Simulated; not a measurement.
# Relaxation around N on the O site in MgO

N on the O site in MgO, a crystal with space group Fm3̄m: neutral, in a supercell of 54 atoms whose total spin moment was set to 1 μB. The atoms were relaxed with r²SCAN.

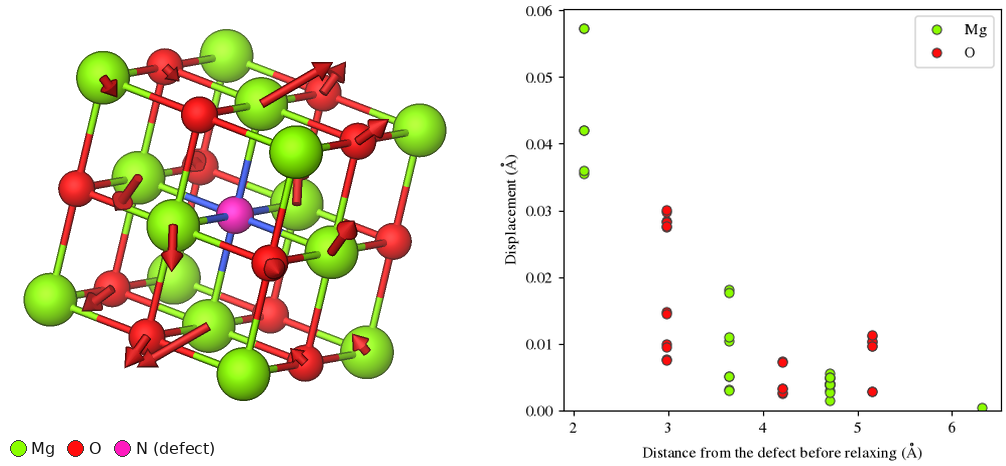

Left: the surroundings of the defect before relaxing, with arrows 26 times as long as the displacements. Right: how far each other atom moves.

The nearest neighbours of the N atom are six Mg. Their distance from it grows from 2.10 to 2.13 Å on average. Most of their motion is sideways. The largest displacement of another atom is 0.06 Å; beyond 4.5 Å, half the shortest distance between a defect and its periodic image, no atom moves by more than 0.02 Å.

Run time: 6.3 min on 4 threads of Intel Xeon Platinum 8259CL at 2.50GHz (Skylake/Cascade Lake), shared host (relaxation of atoms, r2SCAN, spin-polarised, Mg27NO26, 54 atoms, k-mesh 1×1×1, cutoff 500 eV).
